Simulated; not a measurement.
# CuO: what the fields show

Input

```
crystal:
  lattice:
    - [0.0, -2.11656, -2.11656]
    - [-2.11656, 0.0, -2.11656]
    - [2.11656, 2.11656, -4.23312]
  atoms:
    - { symbol: Cu, position: [0.50388754, 0.47698801, 0.4880064] }
    - { symbol: Cu, position: [0.00388754, 0.97698801, 0.9880064] }
    - { symbol: O, position: [0.74611246, 0.77301199, 0.7619936] }
    - { symbol: O, position: [0.24611246, 0.27301199, 0.2619936] }
hamiltonian:
  xc: pbe
  pseudopotentials: { kind: paw }
kpoints:
  mp_grid: { grid: [10, 10, 6] }
scf:
  occupations: { method: fermi_dirac, width: 0.05 }
output:
  forces: true
  stress: true
  eigenvalues: true
  write_density: true
  write_potential: true
  elf: true
  volumetric_format: npy
```

Run with:

```sh
dft run input.yaml --threads 2 --pin off --max-ram 5632MiB --backend cpu --events-out ev --progress --plain --runs-dir out
```

Space group P1; a structure from a database of computed crystals, not necessarily the ambient phase; changed on purpose from its base cell (all O atoms moved 0.2 A in one direction); not relaxed (largest force 1.2 eV/Å); computed pressure about 6 GPa in this cell.

Theory: Kohn-Sham DFT of a periodic cell, PBE, built-in PAW.

In a PAW calculation such maps are meaningful between the atoms, not at the nuclei.

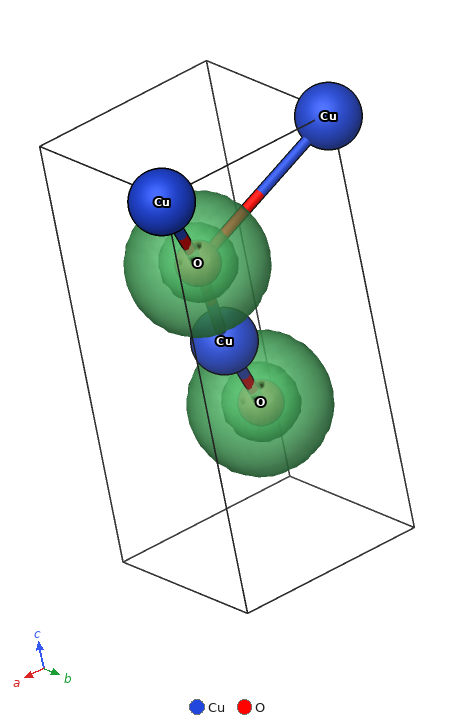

Figure 1. Isosurface of the electron localisation function at 0.75 (green), seen at an oblique angle. Only the valence region is drawn (cores and ρ < 0.01 e/Å³ removed). Sticks mark near contacts.

**Identify the bonds, lone pairs and shells in this picture.**

The surface consists of two regions wrapped around O (the valence shell of each), counted in one cell of 4 atoms. Regions shared between cells count once. Along the contacts the grid gives the following. Cu–O (1.94 Å): the ELF peaks at about 0.80 in the valence shell of O, 0.6 Å from its nucleus, and is about 0.20 at the midpoint (no shared electron pair shows on this line). Cu–O (2.06 Å): the ELF peaks at about 0.80 in the valence shell of O, 0.6 Å from its nucleus, and is about 0.15 at the midpoint: no localised pair shows between them.

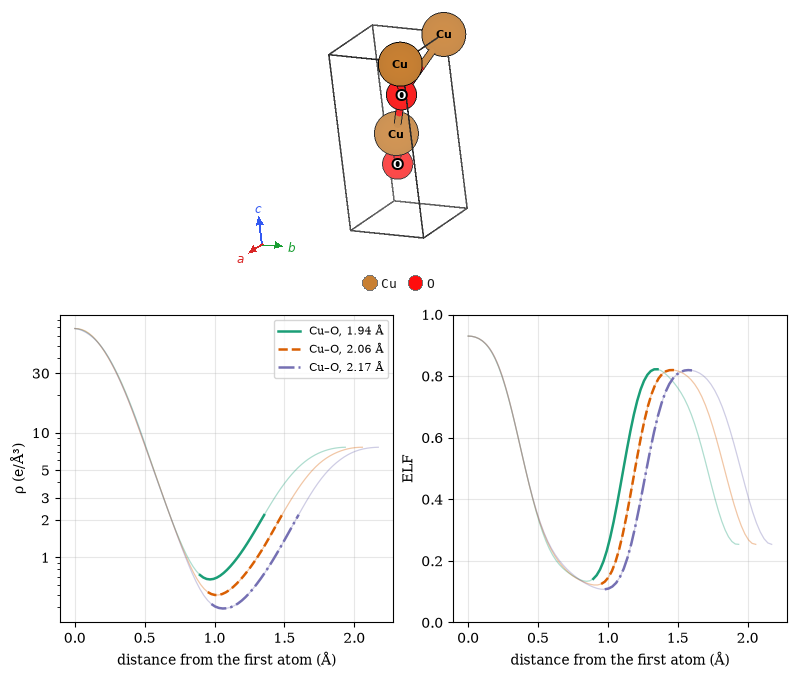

Figure 2. Valence charge density (pseudo) and electron localisation function along straight lines between neighbouring atoms. Thin, pale parts lie inside the atomic spheres. The structure is drawn too.

**Compare the contacts.**

Cu–O (1.94 Å): the density is about 0.67 e/Å³ at the midpoint; the ELF peaks at about 0.80 in the valence shell of O, 0.6 Å from its nucleus, and is about 0.20 at the midpoint (no localised pair shows between them).
Cu–O (2.06 Å): the density is about 0.5 e/Å³ at the midpoint; the ELF peaks at about 0.80 in the valence shell of O, 0.6 Å from its nucleus, and is about 0.15 at the midpoint (no shared electron pair shows on this line).
Cu–O (2.17 Å): ρ is about 0.39 e/Å³ halfway; the ELF peaks at about 0.80 in the valence shell of O, 0.6 Å from its nucleus, and is about 0.15 at the midpoint: no shared electron pair shows on this line.

**Does the calculation give a band gap?**

It is metallic or semimetallic at this level of theory: no gap opens; semilocal functionals without U, or without the true magnetic order, often close the gap of such compounds.

The PBE single point behind this (4 atoms in its input) took 33 s on 2 threads of AMD EPYC (Zen 3), with a peak memory of 0.55 GiB. The host was shared, so the time is rough. The program was a development build.
